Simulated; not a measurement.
Single-point calculation, with input and output: EuSi$_{15}$C$_{16}$ (part 1 of 2)

System: EuSi$_{15}$C$_{16}$ (defect cell, 32 atoms in the cell).
Method: DFT PBE+U, scalar-relativistic, plane waves, PAW, Ueff = 6 eV on Eu f, spin-polarised.

The structure derives from a Materials Project entry. It belongs to a series of runs on one base structure; here: search for the state of the open shells. Figures and captions count atoms from 1; the log counts them from 0 in places.

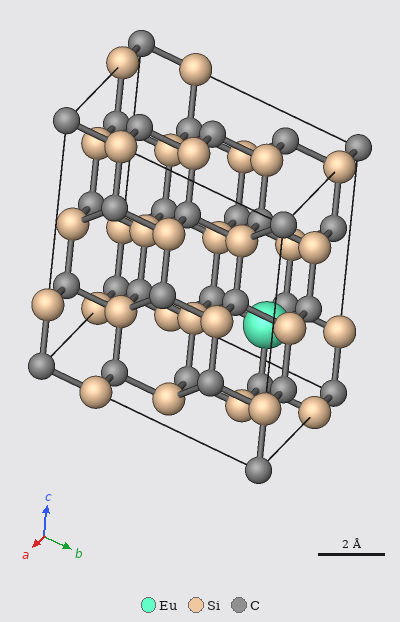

The input geometry (ball-and-stick view of the cell of the calculation, seen slightly off an axis). Near neighbours in the crystal (not all of them lie inside the picture): Eu has 4 C at 1.90 Å; Si has 4 C at 1.90 Å; C has 1 Eu at 1.90 Å and 3 Si at 1.90 Å; C has 4 Si at 1.90 Å.

Input
```yaml
crystal:
  lattice:
    - [-4.3797259396, -4.3797259396, 4.3797259396]
    - [4.3797259396, -4.3797259396, -4.3797259396]
    - [4.3797259396, 4.3797259396, 4.3797259396]
  atoms:
    - { symbol: Eu, position: [0.25, 0.75, 0.25], spin: 6.0 }
    - { symbol: Si, position: [0.0, 0.75, 0.5] }
    - { symbol: Si, position: [0.5, 0.5, 0.25] }
    - { symbol: Si, position: [0.25, 0.5, 0.5] }
    - { symbol: Si, position: [0.0, 0.5, 0.75] }
    - { symbol: Si, position: [0.75, 0.75, 0.75] }
    - { symbol: Si, position: [0.5, 0.75, 0.0] }
    - { symbol: Si, position: [0.0, 0.0, 0.25] }
    - { symbol: Si, position: [0.75, 0.25, 0.25] }
    - { symbol: Si, position: [0.5, 0.25, 0.5] }
    - { symbol: Si, position: [0.25, 0.25, 0.75] }
    - { symbol: Si, position: [0.0, 0.25, 0.0] }
    - { symbol: Si, position: [0.75, 0.5, 0.0] }
    - { symbol: Si, position: [0.75, 0.0, 0.5] }
    - { symbol: Si, position: [0.5, 0.0, 0.75] }
    - { symbol: Si, position: [0.25, 0.0, 0.0] }
    - { symbol: C, position: [0.25, 0.5, 0.25] }
    - { symbol: C, position: [0.0, 0.5, 0.5] }
    - { symbol: C, position: [0.5, 0.25, 0.25] }
    - { symbol: C, position: [0.25, 0.25, 0.5] }
    - { symbol: C, position: [0.0, 0.25, 0.75] }
    - { symbol: C, position: [0.75, 0.5, 0.75] }
    - { symbol: C, position: [0.5, 0.5, 0.0] }
    - { symbol: C, position: [1.0, 0.75, 0.25] }
    - { symbol: C, position: [0.75, 0.0, 0.25] }
    - { symbol: C, position: [0.5, 0.0, 0.5] }
    - { symbol: C, position: [0.25, 0.0, 0.75] }
    - { symbol: C, position: [0.0, 0.0, 0.0] }
    - { symbol: C, position: [0.75, 0.25, 0.0] }
    - { symbol: C, position: [0.75, 0.75, 0.5] }
    - { symbol: C, position: [0.5, 0.75, 0.75] }
    - { symbol: C, position: [0.25, 0.75, 0.0] }
  host:
    lattice:
      - [0.0, 2.1898629698, 2.1898629698]
      - [2.1898629698, 0.0, 2.1898629698]
      - [2.1898629698, 2.1898629698, 0.0]
    atoms:
      - { symbol: Si, position: [0.25, 0.25, 0.25] }
      - { symbol: C, position: [0.0, 0.0, 0.0] }
basis:
  ecutwfc: 420
  xc_grid: 2
kpoints:
  mp_grid: { grid: [1, 1, 1], shift: [0.0, 0.0, 0.0] }
hamiltonian:
  xc: pbe
  hubbard: { sites: [{ species: Eu, l: f, u_eff: 6.0 }] }
scf:
  occupations: { method: gaussian, width: 0.02 }
output:
  forces: true
  stress: false
  eigenvalues: true
  populations: true
  hubbard: { sites: [{ species: Eu, l: f }] }
magnetization:
  spin_polarized: true
```

Launch command:
```bash
dft run input.yaml --threads 8 --pin off --max-ram 16384MiB --backend cpu --events-out ev --progress --plain --runs-dir out
```

Log
```
Eu: projections on atomic orbitals take those of the free atom [Kr 4d10] 4f7 5s2 5p6 5d0 6s2, of charge +0.00 (hamiltonian.pseudopotentials.projection_atoms); the dataset's partial waves leave at most 1.0e-3 of an orbital's norm unspanned inside its sphere
Si: projections on atomic orbitals take those of the free atom [Ne] 3s2 3p2, of charge +0.00 (hamiltonian.pseudopotentials.projection_atoms); the dataset's partial waves leave at most 6.1e-8 of an orbital's norm unspanned inside its sphere
C: projections on atomic orbitals take those of the free atom [He] 2s2 2p2, of charge +0.00 (hamiltonian.pseudopotentials.projection_atoms); the dataset's partial waves leave at most 3.7e-9 of an orbital's norm unspanned inside its sphere
Engine: dft, aarch64-unknown-linux-gnu
Pseudopotentials: kind: paw
Pseudopotential: Eu, paw, valence charge 17, recommended cutoff 420 eV (normal), Eu.paw
Pseudopotential: Si, paw, valence charge 4, recommended cutoff 420 eV (normal), Si.paw
Pseudopotential: C, paw, valence charge 4, recommended cutoff 420 eV (normal), C.paw
Functional definition: PBE
  parameter kappa = 0.804
  parameter beta = 0.06672455060314922
  exchange = pbe_x(kappa = kappa, mu = beta*pi^2/3)
  correlation = pbe_c(beta = beta)
Crystal: 32 atoms, lattice volume = 336.048 Å³
Basis set: ecut = 420 eV, 6603 PW (Γ), exchange–correlation on 108×108×108 points (8 copies of the dense FFT grid, shifted against one another)
Bands: 106, of which v1, the nominal top of the filled ones, is band 71 counted from 1 (70 counted from 0)
Symmetry: 24 space group operations
Space group: I-43m (ITA 217), of the structure as read, at distance tolerance 7.0e-5 Å
Magnetic group: BNS 217.78 (UNI 1580), of the structure as read, at distance tolerance 7.0e-5 Å
k-points: 1
Non-local potential: Eu, projectors of the file, l = 0: 3, l = 1: 2, l = 2: 2, l = 3: 3
Non-local potential: Si, projectors of the file, l = 0: 2, l = 1: 2, l = 2: 2
Non-local potential: C, projectors of the file, l = 0: 2, l = 1: 2, l = 2: 1
PAW form: soft (Blöchl's): semilocal exchange-correlation on the pseudo side does not see the compensation charge
PAW one-centre angular grid: Eu, 590 points (default); XC on 64 Gauss nodes
PAW one-centre angular grid: Si, 110 points (default); XC on 64 Gauss nodes
PAW one-centre angular grid: C, 110 points (default); XC on 64 Gauss nodes
Initial density: superposition of atomic densities (chi_scale 0.1, normalization cell)
Starting moments: Σ|m| = 6 μB on 1 of 32 sites
Initial wavefunctions: pseudopotential atomic-orbital guess
Functional: x = pbe(κ = 0.804, μ = 0.2195149727645171), c = pbe(β = 0.06672455060314922)
SCF iter   1: F=—  HF=-22338.546839 eV  |F-HF|=—  |Δ(HF+E_count)|=         —  Δρ=1.20e-1 (↑1.16e-1 ↓1.20e-1)  dr2=1.10e2  dr2_m=2.43e1  M=7.000 μB ∫|m|=7.336 μB  β_m=1.00  ethr=3.10e-3  ⟨swp⟩=6.5  Hψ=987  notcnv=0  defer=15
preconditioner: auto → Resta (q_TF=auto, 2.361 Å⁻¹)  ε∞=4.4  [insulator: Δε(μ)=0.248 eV  Ē_g=12.870 eV  σ=0.020 eV  W_gap=0.67  n_scr=78 (ndim 8)  ℏωp=23.9 eV  f_vac=0.000  D(μ)=77.13/eV (n_scr^D=1504)  ε∞_Penn≈4.4]
spin=Collinear: Resta preconditioning applied to the charge; magnetization (m = ρ↑ − ρ↓) channel mixes plain (no charge-response kernel on spin).
SCF iter   2: F=—  HF=-22309.514103 eV  |F-HF|=—  |Δ(HF+E_count)|=    2.90e1  Δρ=4.45e-2 (↑4.42e-2 ↓4.45e-2)  dr2=3.21e1  dr2_m=1.27e-1  M=7.000 μB ∫|m|=7.119 μB  β_m=1.00  ethr=3.10e-3  ⟨swp⟩=3.0  Hψ=474  notcnv=0  defer=60
SCF iter   3: F=—  HF=-22304.494020 eV  |F-HF|=—  |Δ(HF+E_count)|=    5.02e0  Δρ=1.64e-2 (↑1.64e-2 ↓1.52e-2)  dr2=1.99e0  dr2_m=4.65e-2  M=7.000 μB ∫|m|=7.207 μB  β_m=1.00  ethr=3.10e-3  ⟨swp⟩=3.5  Hψ=353  notcnv=0  defer=60
SCF iter   4: F=—  HF=-22307.027418 eV  |F-HF|=—  |Δ(HF+E_count)|=    2.53e0  Δρ=1.24e-2 (↑1.24e-2 ↓9.81e-3)  dr2=8.79e-1  dr2_m=6.32e-2  M=7.000 μB ∫|m|=7.157 μB  β_m=0.30  ethr=1.41e-3  ⟨swp⟩=2.5  Hψ=352  notcnv=0  defer=60
SCF iter   5: F=—  HF=-22308.586610 eV  |F-HF|=—  |Δ(HF+E_count)|=    1.56e0  Δρ=5.34e-3 (↑5.34e-3 ↓5.01e-3)  dr2=2.01e-1  dr2_m=3.83e-2  M=7.000 μB ∫|m|=7.149 μB  β_m=0.30  ethr=6.23e-4  ⟨swp⟩=3.0  Hψ=301  notcnv=0  defer=60
SCF iter   6: F=—  HF=-22309.371545 eV  |F-HF|=—  |Δ(HF+E_count)|=   7.85e-1  Δρ=3.55e-3 (↑3.55e-3 ↓3.36e-3)  dr2=7.33e-2  dr2_m=2.81e-2  M=7.000 μB ∫|m|=7.134 μB  β_m=0.30  ethr=1.42e-4  ⟨swp⟩=2.0  Hψ=352  notcnv=0  defer=60
SCF iter   7: F=—  HF=-22309.756720 eV  |F-HF|=—  |Δ(HF+E_count)|=   3.85e-1  Δρ=4.27e-3 (↑4.27e-3 ↓2.62e-3)  dr2=2.07e-2  dr2_m=3.32e-2  M=7.000 μB ∫|m|=7.116 μB  β_m=0.30  ethr=5.20e-5  ⟨swp⟩=3.0  Hψ=355  notcnv=0  defer=60
SCF iter   8: F=—  HF=-22309.976184 eV  |F-HF|=—  |Δ(HF+E_count)|=   2.19e-1  Δρ=2.65e-3 (↑1.47e-3 ↓2.65e-3)  dr2=9.22e-3  dr2_m=1.24e-2  M=7.000 μB ∫|m|=7.117 μB  β_m=0.30  ethr=1.47e-5  ⟨swp⟩=4.0  Hψ=313  notcnv=0  defer=60
SCF iter   9: F=—  HF=-22310.074464 eV  |F-HF|=—  |Δ(HF+E_count)|=   9.83e-2  Δρ=2.69e-3 (↑2.69e-3 ↓1.97e-3)  dr2=2.11e-3  dr2_m=1.64e-2  M=7.000 μB ∫|m|=7.103 μB  β_m=0.30  ethr=6.54e-6  ⟨swp⟩=3.0  Hψ=350  notcnv=0  defer=60
SCF iter  10: F=—  HF=-22310.133459 eV  |F-HF|=—  |Δ(HF+E_count)|=   5.90e-2  Δρ=2.88e-3 (↑2.88e-3 ↓1.49e-3)  dr2=8.29e-3  dr2_m=1.43e-2  M=7.000 μB ∫|m|=7.096 μB  β_m=0.30  ethr=1.50e-6  ⟨swp⟩=2.0  Hψ=301  notcnv=0  defer=60
SCF iter  11: F=—  HF=-22310.167389 eV  |F-HF|=—  |Δ(HF+E_count)|=   3.39e-2  Δρ=1.75e-3 (↑1.75e-3 ↓1.36e-3)  dr2=8.00e-4  dr2_m=7.39e-3  M=7.000 μB ∫|m|=7.095 μB  β_m=0.30  ethr=1.50e-6  ⟨swp⟩=3.0  Hψ=306  notcnv=0  defer=60
SCF iter  12: F=—  HF=-22310.187400 eV  |F-HF|=—  |Δ(HF+E_count)|=   2.00e-2  Δρ=1.33e-3 (↑1.33e-3 ↓1.15e-3)  dr2=2.10e-4  dr2_m=4.68e-3  M=7.000 μB ∫|m|=7.093 μB  β_m=0.30  ethr=5.67e-7  ⟨swp⟩=2.5  Hψ=394  notcnv=0  defer=60
Mixer restart at iter 12: flushing history
spin-set hold released at iteration 12 (site moments contracting): the magnetisation degrees of freedom join the quasi-Newton model from the next iteration; the mixer history was flushed
SCF iter  13: F=—  HF=-22310.199131 eV  |F-HF|=—  |Δ(HF+E_count)|=   1.17e-2  Δρ=1.31e-3 (↑1.31e-3 ↓8.91e-4)  dr2=7.91e-4  dr2_m=3.64e-3  M=7.000 μB ∫|m|=7.091 μB  β_m=0.61  ethr=1.49e-7  ⟨swp⟩=2.5  Hψ=302  notcnv=0  defer=60
SCF iter  14: F=—  HF=-22310.218150 eV  |F-HF|=—  |Δ(HF+E_count)|=   1.90e-2  Δρ=4.06e-4 (↑2.73e-4 ↓4.06e-4)  dr2=2.35e-3  dr2_m=9.42e-5  M=7.000 μB ∫|m|=7.088 μB  β_m=0.58  ethr=1.49e-7  ⟨swp⟩=4.0  Hψ=441  notcnv=0  defer=60
SCF iter  15: F=—  HF=-22310.218072 eV  |F-HF|=—  |Δ(HF+E_count)|=   7.83e-5  Δρ=3.67e-4 (↑3.67e-4 ↓9.91e-5)  dr2=1.00e-3  dr2_m=7.98e-5  M=7.000 μB ∫|m|=7.085 μB  β_m=0.60  ethr=1.49e-7  ⟨swp⟩=3.5  Hψ=383  notcnv=0  defer=60
SCF iter  16: F=—  HF=-22310.218050 eV  |F-HF|=—  |Δ(HF+E_count)|=   2.20e-5  Δρ=2.28e-4 (↑2.28e-4 ↓6.52e-5)  dr2=1.93e-4  dr2_m=3.73e-5  M=7.000 μB ∫|m|=7.085 μB  β_m=0.54  ethr=1.49e-7  ⟨swp⟩=2.0  Hψ=299  notcnv=0  defer=60
SCF iter  17: F=—  HF=-22310.218021 eV  |F-HF|=—  |Δ(HF+E_count)|=   2.95e-5  Δρ=6.87e-5 (↑6.87e-5 ↓2.73e-5)  dr2=1.42e-5  dr2_m=4.73e-6  M=7.000 μB ∫|m|=7.085 μB  β_m=0.77  ethr=1.37e-7  ⟨swp⟩=2.5  Hψ=305  notcnv=0  defer=60
SCF iter  18: F=—  HF=-22310.217996 eV  |F-HF|=—  |Δ(HF+E_count)|=   2.49e-5  Δρ=8.35e-6 (↑6.01e-6 ↓8.35e-6)  dr2=2.73e-7  dr2_m=1.33e-7  M=7.000 μB ∫|m|=7.085 μB  β_m=0.89  ethr=1.01e-8  ⟨swp⟩=2.0  Hψ=326  notcnv=0  defer=60
SCF iter  19: F=-22310.217996 eV  HF=-22310.217996 eV  |F-HF|=4.26e-10  |Δ(HF+E_count)|=   1.69e-7  Δρ=1.50e-6 (↑1.32e-6 ↓1.50e-6)  dr2=7.54e-9  dr2_m=4.85e-9  M=7.000 μB ∫|m|=7.085 μB  ethr=7.09e-11  ⟨swp⟩=20.5  Hψ=1630  notcnv=0
SCF 1 converged in 19 iterations: F = -22310.217996 eV  dr2 = 7.54e-9
  greatest PAW one-centre occupation: 1.002 electrons in one spin orbital (limit 2), on the Eu atom at site 0 (counted from 0), in its partial waves of l = 0
Symmetry: 4 space group operations
Initial density: read from a saved state, or passed on in memory by an earlier SCF of this step, an earlier step, the calling program or the single point that the run made first
Starting moments: Σ|m| = 6 μB on 1 of 32 sites; this step starts from the density that it was given
iter 1 solved again at ethr=1.02e-11 eV; its pass at ethr=7.09e-7 eV (dr2=1.43e-8 eV) is discarded
```

The PBE+U single point behind this (32 atoms in its input) took 7.3 s of wall time on 8 threads of Arm Neoverse V1, with a peak memory of 0.65 GiB. The machine was shared, so the time is rough. The program was a development build.
